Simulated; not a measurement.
**Sn_Zn in ZnO (P6_3mc), charge 0**

One charge state (0) of a substitutional impurity in ZnO (P6_3mc), run in a cell of 72 host atoms with 1 Zn taken out and 1 Sn put in.

Main program and level: unnamed code; plane-wave PAW DFT, r2SCAN; relaxation and single points of a defect supercell.

### Step 1. The structure

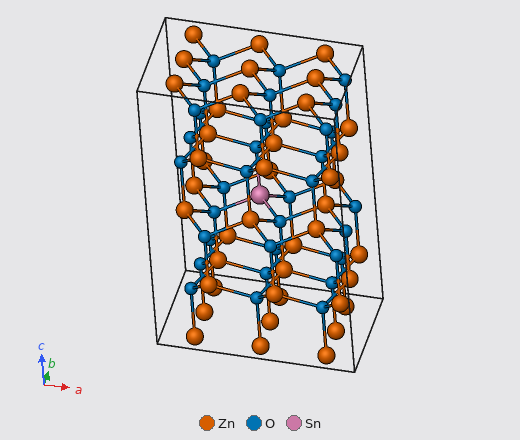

The starting structure, seen slightly off an axis (zinc orange, oxygen blue, tin pink). Some periodic images of atoms are drawn too.

The cell holds 72 atoms: 35 Zn, 36 O and 1 Sn. Its edges and angles: a = 9.705 Å, b = 9.705 Å, c = 10.424 Å, α = 90.0°, β = 90.0°, γ = 120.0°. It derives from ZnO (space group P6_3mc). Nearest the centre at fractional (0.444, 0.556, 0.500): Sn38 at 0.00 Å, O11 at 1.97 Å, O43 at 1.97 Å, O35 at 1.97 Å, O40 at 1.98 Å, Zn9 at 3.21 Å, Zn41 at 3.21 Å, Zn13 at 3.21 Å.

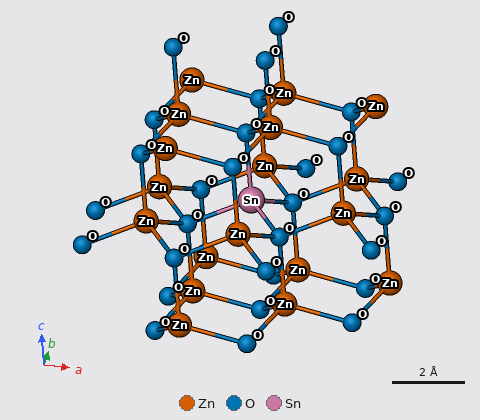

The atoms within 5 Å of the centre.

Screening for the image-charge correction: ε∞ = (5.30, 5.30, 5.34), ε0 = (10.07, 10.07, 10.93), from a response run on this crystal (DFPT, PBEsol) at that run's own cell.

The cell's shortest repeat is 9.7 Å.

### Step 2. Relaxation, r2SCAN

Random displacements of about 0.05 Å break the site symmetry at the start, so that the relaxation can reach a distorted minimum if there is one. Forces are taken at one point at (¼, ¼, ¼).

Input file q0.relax/input.yaml:

```yaml
crystal:
  lattice:
    - [9.70468648, 0.0, 0.0]
    - [-4.85234324, 8.40450503, 0.0]
    - [0.0, 0.0, 10.424417]
  atoms:
    - { symbol: Zn, position: [0.22222222, 0.11111111, 0.25020876] }
    - { symbol: Zn, position: [0.11111111, 0.22222222, 0.00020876] }
    - { symbol: O, position: [0.22222222, 0.11111111, 0.43994624] }
    - { symbol: O, position: [0.11111111, 0.22222222, 0.18994624] }
    - { symbol: Zn, position: [0.22222222, 0.11111111, 0.75020876] }
    - { symbol: Zn, position: [0.11111111, 0.22222222, 0.50020876] }
    - { symbol: O, position: [0.22222222, 0.11111111, 0.93994624] }
    - { symbol: O, position: [0.11111111, 0.22222222, 0.68994624] }
    - { symbol: Zn, position: [0.22222222, 0.44444444, 0.25020876] }
    - { symbol: Zn, position: [0.11111111, 0.55555556, 0.00020876] }
    - { symbol: O, position: [0.22222222, 0.44444444, 0.43994624] }
    - { symbol: O, position: [0.11111111, 0.55555556, 0.18994624] }
    - { symbol: Zn, position: [0.22222222, 0.44444444, 0.75020876] }
    - { symbol: Zn, position: [0.11111111, 0.55555556, 0.50020876] }
    - { symbol: O, position: [0.22222222, 0.44444444, 0.93994624] }
    - { symbol: O, position: [0.11111111, 0.55555556, 0.68994624] }
    - { symbol: Zn, position: [0.22222222, 0.77777778, 0.25020876] }
    - { symbol: Zn, position: [0.11111111, 0.88888889, 0.00020876] }
    - { symbol: O, position: [0.22222222, 0.77777778, 0.43994624] }
    - { symbol: O, position: [0.11111111, 0.88888889, 0.18994624] }
    - { symbol: Zn, position: [0.22222222, 0.77777778, 0.75020876] }
    - { symbol: Zn, position: [0.11111111, 0.88888889, 0.50020876] }
    - { symbol: O, position: [0.22222222, 0.77777778, 0.93994624] }
    - { symbol: O, position: [0.11111111, 0.88888889, 0.68994624] }
    - { symbol: Zn, position: [0.55555556, 0.11111111, 0.25020876] }
    - { symbol: Zn, position: [0.44444444, 0.22222222, 0.00020876] }
    - { symbol: O, position: [0.55555556, 0.11111111, 0.43994624] }
    - { symbol: O, position: [0.44444444, 0.22222222, 0.18994624] }
    - { symbol: Zn, position: [0.55555556, 0.11111111, 0.75020876] }
    - { symbol: Zn, position: [0.44444444, 0.22222222, 0.50020876] }
    - { symbol: O, position: [0.55555556, 0.11111111, 0.93994624] }
    - { symbol: O, position: [0.44444444, 0.22222222, 0.68994624] }
    - { symbol: Zn, position: [0.55555556, 0.44444444, 0.25020876] }
    - { symbol: Zn, position: [0.44444444, 0.55555556, 0.00020876] }
    - { symbol: O, position: [0.55555556, 0.44444444, 0.43994624] }
    - { symbol: O, position: [0.44444444, 0.55555556, 0.18994624] }
    - { symbol: Zn, position: [0.55555556, 0.44444444, 0.75020876] }
    - { symbol: Sn, position: [0.44444444, 0.55555556, 0.50020876] }
    - { symbol: O, position: [0.55555556, 0.44444444, 0.93994624] }
    - { symbol: O, position: [0.44444444, 0.55555556, 0.68994624] }
    - { symbol: Zn, position: [0.55555556, 0.77777778, 0.25020876] }
    - { symbol: Zn, position: [0.44444444, 0.88888889, 0.00020876] }
    - { symbol: O, position: [0.55555556, 0.77777778, 0.43994624] }
    - { symbol: O, position: [0.44444444, 0.88888889, 0.18994624] }
    - { symbol: Zn, position: [0.55555556, 0.77777778, 0.75020876] }
    - { symbol: Zn, position: [0.44444444, 0.88888889, 0.50020876] }
    - { symbol: O, position: [0.55555556, 0.77777778, 0.93994624] }
    - { symbol: O, position: [0.44444444, 0.88888889, 0.68994624] }
    - { symbol: Zn, position: [0.88888889, 0.11111111, 0.25020876] }
    - { symbol: Zn, position: [0.77777778, 0.22222222, 0.00020876] }
    - { symbol: O, position: [0.88888889, 0.11111111, 0.43994624] }
    - { symbol: O, position: [0.77777778, 0.22222222, 0.18994624] }
    - { symbol: Zn, position: [0.88888889, 0.11111111, 0.75020876] }
    - { symbol: Zn, position: [0.77777778, 0.22222222, 0.50020876] }
    - { symbol: O, position: [0.88888889, 0.11111111, 0.93994624] }
    - { symbol: O, position: [0.77777778, 0.22222222, 0.68994624] }
    - { symbol: Zn, position: [0.88888889, 0.44444444, 0.25020876] }
    - { symbol: Zn, position: [0.77777778, 0.55555556, 0.00020876] }
    - { symbol: O, position: [0.88888889, 0.44444444, 0.43994624] }
    - { symbol: O, position: [0.77777778, 0.55555556, 0.18994624] }
    - { symbol: Zn, position: [0.88888889, 0.44444444, 0.75020876] }
    - { symbol: Zn, position: [0.77777778, 0.55555556, 0.50020876] }
    - { symbol: O, position: [0.88888889, 0.44444444, 0.93994624] }
    - { symbol: O, position: [0.77777778, 0.55555556, 0.68994624] }
    - { symbol: Zn, position: [0.88888889, 0.77777778, 0.25020876] }
    - { symbol: Zn, position: [0.77777778, 0.88888889, 0.00020876] }
    - { symbol: O, position: [0.88888889, 0.77777778, 0.43994624] }
    - { symbol: O, position: [0.77777778, 0.88888889, 0.18994624] }
    - { symbol: Zn, position: [0.88888889, 0.77777778, 0.75020876] }
    - { symbol: Zn, position: [0.77777778, 0.88888889, 0.50020876] }
    - { symbol: O, position: [0.88888889, 0.77777778, 0.93994624] }
    - { symbol: O, position: [0.77777778, 0.88888889, 0.68994624] }
  host:
    repeats: [3, 3, 2]
    atoms:
      - { symbol: Zn, position: [0.66666667, 0.33333333, 0.50041752] }
      - { symbol: Zn, position: [0.33333333, 0.66666667, 0.00041752] }
      - { symbol: O, position: [0.66666667, 0.33333333, 0.87989248] }
      - { symbol: O, position: [0.33333333, 0.66666667, 0.37989248] }
basis:
  ecutwfc: 500
  xc_grid: 2
hamiltonian:
  xc: r2scan
  pseudopotentials: { kind: paw, paw: { folder: soft_1 } }
kpoints:
  mp_grid: { grid: [1, 1, 1], shift: [0.25, 0.25, 0.25] }
scf:
  occupations: { method: fixed }
  max_iter: 100
output:
  forces: true
  charged_corrections:
    epsilon: [5.3, 5.3, 5.34]
    static_epsilon: [10.07, 10.07, 10.93]
    defect_position: [0.444444, 0.555556, 0.500209]
relax:
  f_tol: 0.02
  max_steps: 80
  random_displacement: { amplitude: 0.05, seed: 1753 }
checkpoint:
  write: "../q0.relax.run"
  compress: false
  write_wavefunctions: true
  write_every: 100000
```

On the command line:

```sh
$ dft run input.yaml --threads 4 --pin off --max-ram 15073MiB --backend cpu --events-out ev --progress --plain --runs-dir out
```

Numbers of over 12 decimals in the logs are rounded to 6 here.

What it wrote:

```text
[... repeated set-up lines and file paths are left out, and long positions are rounded to six places ...]
Engine: dft, aarch64-unknown-linux-gnu
Pseudopotentials: kind: paw
Pseudopotential: Zn, paw, valence charge 12, recommended cutoff 500 eV (meta_gga), soft_1/Zn.paw
Pseudopotential: O, paw, valence charge 6, recommended cutoff 500 eV (meta_gga), soft_1/O.paw
Pseudopotential: Sn, paw, valence charge 14, recommended cutoff 500 eV (meta_gga), soft_1/Sn.paw
Functional definition: r2SCAN
  parameter k0 = 0.174
  parameter k1 = 0.065
  parameter a1 = 4.9479
  exchange = r2scan_x(k0 = k0, k1 = k1, a1 = a1)
  correlation = r2scan_c
Crystal: 72 atoms, lattice volume = 850.248 Å³
Basis set: ecut = 500 eV, 21561 PW (Γ), exchange–correlation on 144×144×160 points (8 copies of the dense FFT grid, shifted against one another)
Bands: 397, of which v1, the nominal top of the filled ones, is band 325 counted from 1 (324 counted from 0)
Symmetry: 1 space group operations
k-points: 1
Non-local potential: Zn, projectors of the file, l = 0: 2, l = 1: 2, l = 2: 3, l = 3: 1
Non-local potential: O, projectors of the file, l = 0: 2, l = 1: 2, l = 2: 1
Non-local potential: Sn, projectors of the file, l = 0: 2, l = 1: 2, l = 2: 2, l = 3: 1
PAW form: soft (Blöchl's): semilocal exchange-correlation on the pseudo side does not see the compensation charge
PAW frozen core: Zn, regenerated for the run's functional (the file was generated under x = pbe(κ = 0.804, μ = 0.219515), c = pbe(β = 0.066725))
PAW frozen core: O, regenerated for the run's functional (the file was generated under x = pbe(κ = 0.804, μ = 0.219515), c = pbe(β = 0.066725))
PAW frozen core: Sn, regenerated for the run's functional (the file was generated under x = pbe(κ = 0.804, μ = 0.219515), c = pbe(β = 0.066725))
PAW one-centre angular grid: Zn, 590 points (default); XC on 160 Gauss nodes
PAW one-centre angular grid: O, 302 points (default); XC on 160 Gauss nodes
PAW one-centre angular grid: Sn, 590 points (default); XC on 160 Gauss nodes
Initial density: superposition of atomic densities (chi_scale 0.1, normalization cell, long waves kept (reshape's long-wave potential 0.08 eV rms))
Initial wavefunctions: pseudopotential atomic-orbital guess
Functional: x = r2scan, c = r2scan; τ floored in thin density (d = 2e-4 eV/Å³)
SCF iter   1: F=—  HF=-142944.697061 eV  |F-HF|=—  |Δ(HF+E_count)|=         —  Δρ=1.22e-1  dr2=6.93e1  dr2_τ=1.65e0  ethr=3.10e-3  ⟨swp⟩=5.0  Hψ=1454  notcnv=0  defer=69
preconditioner: auto → Resta (q_TF=auto, 2.609 Å⁻¹)  ε∞=5.6  [insulator: Δε(μ)=0.767 eV  Ē_g=15.093 eV  n_scr=242 (ndim 8)  ℏωp=32.5 eV  f_vac=0.000  ε∞_Penn≈5.6]
SCF iter   2: F=—  HF=-142927.648041 eV  |F-HF|=—  |Δ(HF+E_count)|=    1.70e1  Δρ=3.00e-2  dr2=6.54e0  dr2_τ=3.13e-1  ethr=3.10e-3  ⟨swp⟩=3.0  Hψ=727  notcnv=0  defer=69
SCF iter   3: F=—  HF=-142926.835188 eV  |F-HF|=—  |Δ(HF+E_count)|=   8.13e-1  Δρ=2.11e-2  dr2=3.03e0  dr2_τ=6.92e-2  ethr=1.01e-3  ⟨swp⟩=2.0  Hψ=717  notcnv=0  defer=69
SCF iter   4: F=—  HF=-142926.840486 eV  |F-HF|=—  |Δ(HF+E_count)|=   5.30e-3  Δρ=8.14e-3  dr2=2.64e-1  dr2_τ=1.06e-2  ethr=4.66e-4  ⟨swp⟩=2.0  Hψ=617  notcnv=0  defer=70
SCF iter   5: F=—  HF=-142927.044664 eV  |F-HF|=—  |Δ(HF+E_count)|=   2.04e-1  Δρ=3.46e-3  dr2=9.07e-2  dr2_τ=5.41e-3  ethr=4.06e-5  ⟨swp⟩=3.0  Hψ=757  notcnv=0  defer=70
SCF iter   6: F=—  HF=-142927.021138 eV  |F-HF|=—  |Δ(HF+E_count)|=   2.35e-2  Δρ=1.34e-3  dr2=7.87e-3  dr2_τ=1.51e-4  ethr=1.40e-5  ⟨swp⟩=2.0  Hψ=658  notcnv=0  defer=70
SCF iter   7: F=—  HF=-142927.025207 eV  |F-HF|=—  |Δ(HF+E_count)|=   4.07e-3  Δρ=4.21e-4  dr2=1.05e-3  dr2_τ=7.95e-5  ethr=1.21e-6  ⟨swp⟩=2.0  Hψ=645  notcnv=0  defer=70
SCF iter   8: F=—  HF=-142927.025214 eV  |F-HF|=—  |Δ(HF+E_count)|=   6.48e-6  Δρ=2.30e-4  dr2=2.90e-4  dr2_τ=2.62e-5  ethr=1.61e-7  ⟨swp⟩=2.0  Hψ=650  notcnv=0  defer=70
SCF iter   9: F=—  HF=-142927.025139 eV  |F-HF|=—  |Δ(HF+E_count)|=   7.54e-5  Δρ=6.92e-5  dr2=3.16e-5  dr2_τ=1.69e-6  ethr=4.46e-8  ⟨swp⟩=2.0  Hψ=615  notcnv=0  defer=70
SCF iter  10: F=-142927.025131 eV  HF=-142927.025139 eV  |F-HF|=8.59e-6  |Δ(HF+E_count)|=   9.04e-7  Δρ=3.90e-5  dr2=9.13e-6  dr2_τ=6.52e-7  ethr=1.54e-9  ⟨swp⟩=4.0  Hψ=1370  notcnv=0
SCF 1 converged in 10 iterations: F = -142927.025131 eV  dr2 = 9.13e-6
  greatest PAW one-centre occupation: 0.993 electrons in one spin orbital (limit 2), on the Sn atom at site 37 (counted from 0), in its partial waves of l = 2
relax step   1: F+E_penalty+E_count = -142927.02513082 eV  Δ(F+E_penalty+E_count) = +0.000e0 eV  max|allowed force component| = 3.151e0 eV/Å  Δτ_max = 0.0000 Å  (10 SCF iters, dr2 threshold 1.00e-5 eV, accepted)
[... the SCF cycles and remarks between the steps are left out from here to the last step ...]
relax step   2: F+E_penalty+E_count = -142928.23201446 eV  Δ(F+E_penalty+E_count) = -1.207e0 eV  max|allowed force component| = 1.277e0 eV/Å  Δτ_max = 0.0789 Å  (7 SCF iters, dr2 threshold 1.00e-4 eV, accepted)
relax step   3: F+E_penalty+E_count = -142928.92142466 eV  Δ(F+E_penalty+E_count) = -6.894e-1 eV  max|allowed force component| = 3.102e-1 eV/Å  Δτ_max = 0.1487 Å  (7 SCF iters, dr2 threshold 1.00e-4 eV, accepted)
relax step   4: F+E_penalty+E_count = -142928.98942764 eV  Δ(F+E_penalty+E_count) = -6.800e-2 eV  max|allowed force component| = 1.918e-1 eV/Å  Δτ_max = 0.2000 Å  (8 SCF iters, dr2 threshold 6.02e-6 eV, accepted)
relax step   5: F+E_penalty+E_count = -142928.99919554 eV  Δ(F+E_penalty+E_count) = -9.768e-3 eV  max|allowed force component| = 1.107e-1 eV/Å  Δτ_max = 0.0846 Å  (7 SCF iters, dr2 threshold 2.30e-6 eV, accepted)
relax step   6: F+E_penalty+E_count = -142929.00871090 eV  Δ(F+E_penalty+E_count) = -9.515e-3 eV  max|allowed force component| = 1.494e-1 eV/Å  Δτ_max = 0.1010 Å  (7 SCF iters, dr2 threshold 4.08e-6 eV, accepted)
relax step   7: F+E_penalty+E_count = -142929.01386539 eV  Δ(F+E_penalty+E_count) = -5.154e-3 eV  max|allowed force component| = 1.665e-1 eV/Å  Δτ_max = 0.1630 Å  (7 SCF iters, dr2 threshold 7.43e-6 eV, accepted)
relax step   8: F+E_penalty+E_count = -142929.01860297 eV  Δ(F+E_penalty+E_count) = -4.738e-3 eV  max|allowed force component| = 4.930e-2 eV/Å  Δτ_max = 0.0305 Å  (5 SCF iters, dr2 threshold 2.77e-5 eV, accepted)
SCF iter   1: F=—  HF=-142929.016205 eV  |F-HF|=—  |Δ(HF+E_count)|=         —  Δρ=6.48e-4  dr2=1.68e-3  dr2_τ=8.60e-3  ethr=2.67e-6  ⟨swp⟩=5.0  Hψ=903  notcnv=0  defer=70
SCF iter   2: F=—  HF=-142929.017991 eV  |F-HF|=—  |Δ(HF+E_count)|=   1.79e-3  Δρ=3.41e-4  dr2=3.82e-4  dr2_τ=1.19e-5  ethr=2.58e-7  ⟨swp⟩=3.0  Hψ=761  notcnv=0  defer=70
SCF iter   3: F=—  HF=-142929.017992 eV  |F-HF|=—  |Δ(HF+E_count)|=   1.28e-6  Δρ=7.55e-5  dr2=3.00e-5  dr2_τ=3.48e-6  ethr=5.87e-8  ⟨swp⟩=2.0  Hψ=616  notcnv=0  defer=69
SCF iter   4: F=—  HF=-142929.018692 eV  |F-HF|=—  |Δ(HF+E_count)|=   7.00e-4  Δρ=2.90e-5  dr2=4.96e-6  dr2_τ=6.51e-7  ethr=4.62e-9  ⟨swp⟩=2.0  Hψ=655  notcnv=0  defer=66
SCF iter   5: F=—  HF=-142929.018692 eV  |F-HF|=—  |Δ(HF+E_count)|=   3.21e-7  Δρ=9.77e-6  dr2=8.06e-7  dr2_τ=2.39e-8  ethr=7.62e-10  ⟨swp⟩=2.0  Hψ=651  notcnv=0  defer=66
SCF iter   6: F=—  HF=-142929.018692 eV  |F-HF|=—  |Δ(HF+E_count)|=   2.83e-7  Δρ=6.72e-6  dr2=2.84e-7  dr2_τ=1.71e-8  ethr=1.24e-10  ⟨swp⟩=2.0  Hψ=655  notcnv=0  defer=66
SCF iter   7: F=-142929.018692 eV  HF=-142929.018692 eV  |F-HF|=1.25e-9  |Δ(HF+E_count)|=   9.62e-8  Δρ=1.27e-6  dr2=1.10e-8  dr2_τ=4.69e-10  ethr=1.54e-11  ⟨swp⟩=3.0  Hψ=1378  notcnv=0
SCF 9 converged in 7 iterations: F = -142929.018692 eV  dr2 = 1.10e-8
relax step   9: F+E_penalty+E_count = -142929.01869188 eV  Δ(F+E_penalty+E_count) = -8.891e-5 eV  max|allowed force component| = 1.054e-2 eV/Å  Δτ_max = 0.0060 Å  (7 SCF iters, accepted)
NSCF: frozen V_eff on 1 k-points
the band table was solved once a step of the walk had ended and its energy, with any forces and stress, was formed, with the checks that follow a solve (1537 applications of the Hamiltonian). They found nothing against the state; [...]
iter 1 solved again at ethr=1.70e-12 eV; its pass at ethr=3.10e-3 eV (dr2=1.10e-8 eV) is discarded
SCF iter   1: F=—  HF=-142929.018692 eV  |F-HF|=—  |Δ(HF+E_count)|=         —  Δρ=1.27e-6  dr2=1.10e-8  dr2_τ=4.70e-10  ethr=1.70e-12  ⟨swp⟩=2.0  Hψ=1409  notcnv=0
SCF iter   2: F=-142929.018692 eV  HF=-142929.018692 eV  |F-HF|=4.07e-10  |Δ(HF+E_count)|=   2.79e-9  Δρ=7.47e-7  dr2=4.94e-9  dr2_τ=1.33e-10  ethr=1.69e-12  ⟨swp⟩=3.0  Hψ=1010  notcnv=0
SCF 10 converged in 2 iterations: F = -142929.018692 eV  dr2 = 4.94e-9
NSCF: frozen V_eff on 1 k-points
the band table was solved once a step of the walk had ended and its energy, with any forces and stress, was formed, with the checks that follow a solve (1123 applications of the Hamiltonian). They found nothing against the state; [...]
SCF converged after 2 iterations
Free energy (F): -142929.018692 eV
Harris-Foulkes:  -142929.018692 eV  (|F-HF|=4.07e-10)
Internal energy: -142929.018692 eV  (E = F + TS)
E sigma→0 (E₀):  -142929.018692 eV
Fermi energy:    8.228085 eV
--- Per-component energies (eV) ---
  E_band       = 840.207378
  E_kinetic    = 11372.899570
  E_local      = -78938.893247  (includes V_loc(G=0)·N_el)
  E_nonlocal   = 31128.363530
  E_hartree    = 29918.269860
  E_xc         = -5095.321472
  E_vxc        = -5526.365269  (∫ρ·V_xc dr)
  E_paw        = -77481.857549  (= ΣΔE_a)
  E_vpaw       = -17358.488494  (= ΣTr[D̂ρ^β])
  E_aug_tail   = 0.011685  (compensation charges beyond the density's cutoff)
  E_vtau       = 326.140707  (kinetic-family band-sum trace: ∫τ·v_τ [+ j·A + Jᵃ·Aᵃ] dr)
  E_ewald      = -53825.684920
  E_core_change = -6.806150  (= ΣΔE_core)
  E_smearing   = -0.000000  (= −TS)
  E_closure    = 0.000000  (closes the sum)
  Σ components = -142929.018692   (vs F -142929.018692, Δ=0.00e0)
--- Forces (eV/Å), atoms counted from 1 ---
  atom   1  Zn    -0.00274556     0.00202529     0.00107524
  atom   2  Zn     0.00366747    -0.00613156     0.00157012
  [... 6 atoms left out ...]
  atom   9  Zn    -0.00572908     0.00094975    -0.00105119
  [... 1 atom left out ...]
  atom  11  O      0.00639999     0.00136860     0.00415206
  [... 1 atom left out ...]
  atom  13  Zn    -0.00418670     0.00471053    -0.00164020
  [... 19 atoms left out ...]
  atom  33  Zn    -0.00043266     0.00156233    -0.00172400
  [... 1 atom left out ...]
  atom  35  O     -0.00507455     0.00303809     0.00524517
  [... 2 atoms left out ...]
  atom  38  Sn     0.00328884     0.00045522    -0.01006555
  [... 1 atom left out ...]
  atom  40  O      0.00320744    -0.00040372    -0.00059151
  atom  41  Zn    -0.00223364     0.00600071    -0.00117439
  [... 1 atom left out ...]
  atom  43  O      0.00161634    -0.00305238     0.00464814
  [... 1 atom left out ...]
  atom  45  Zn    -0.00302658     0.00983483    -0.00223461
  [... 27 atoms left out ...]
  max |Σ_I F_I| component: 3.40e-2 eV/Å
--- Band table (eV) ---
  k-point 0: bands = ["-13.7753", "-13.7741", "-13.4804", "-13.4239", [... 389 left out ...] "17.7955", "17.8713", "17.9783", "18.0172"]
--- Relaxed structure (9 steps of the walk, 9 accepted, 0 SCFs on fresh bases) ---
  F+E_penalty+E_count = -142929.01869188 eV   max|allowed force component| = 1.054e-2 eV/Å
  atoms:
    - { symbol: Zn, position: [0.222206, 0.109606, 0.250919] }
    - { symbol: Zn, position: [0.108335, 0.217126, 0.001227] }
    [... 6 atoms left out ...]
    - { symbol: Zn, position: [0.223344, 0.444447, 0.234255] }
    [... 1 atom left out ...]
    - { symbol: O, position: [0.216561, 0.441913, 0.426063] }
    [... 1 atom left out ...]
    - { symbol: Zn, position: [0.214202, 0.440022, 0.761144] }
    [... 19 atoms left out ...]
    - { symbol: Zn, position: [0.556172, 0.444207, 0.234270] }
    [... 1 atom left out ...]
    - { symbol: O, position: [0.559182, 0.441593, 0.425943] }
    [... 2 atoms left out ...]
    - { symbol: Sn, position: [0.444609, 0.555368, 0.514957] }
    [... 1 atom left out ...]
    - { symbol: O, position: [0.444493, 0.555101, 0.761757] }
    - { symbol: Zn, position: [0.555800, 0.776961, 0.234499] }
    [... 1 atom left out ...]
    - { symbol: O, position: [0.558281, 0.783616, 0.426261] }
    [... 1 atom left out ...]
    - { symbol: Zn, position: [0.559646, 0.785415, 0.760881] }
    [... 27 atoms left out ...]
```

The job ended after 5.2 min (4 threads of Arm Neoverse V1, shared host; peak memory 2.9 GiB; 20 min of CPU time).

[end of part 1 of 2]

[Logs are printed without paths, hosts, clocks, repeated set-up lines and the standing remarks that a program may print on its own settings, such as how far it seeks lower states.]

[Hosts, paths, dates, database ids (printed as entryN), source tags and the programs' standing remarks are cut or masked in the printed files.]

[A defect's name tells the site on which it was built; relaxed atoms can leave that site.]

[For some hosts the program warned that the k-mesh of the response run may be too coarse for force constants and the static dielectric constant; such warnings are not shown here.]
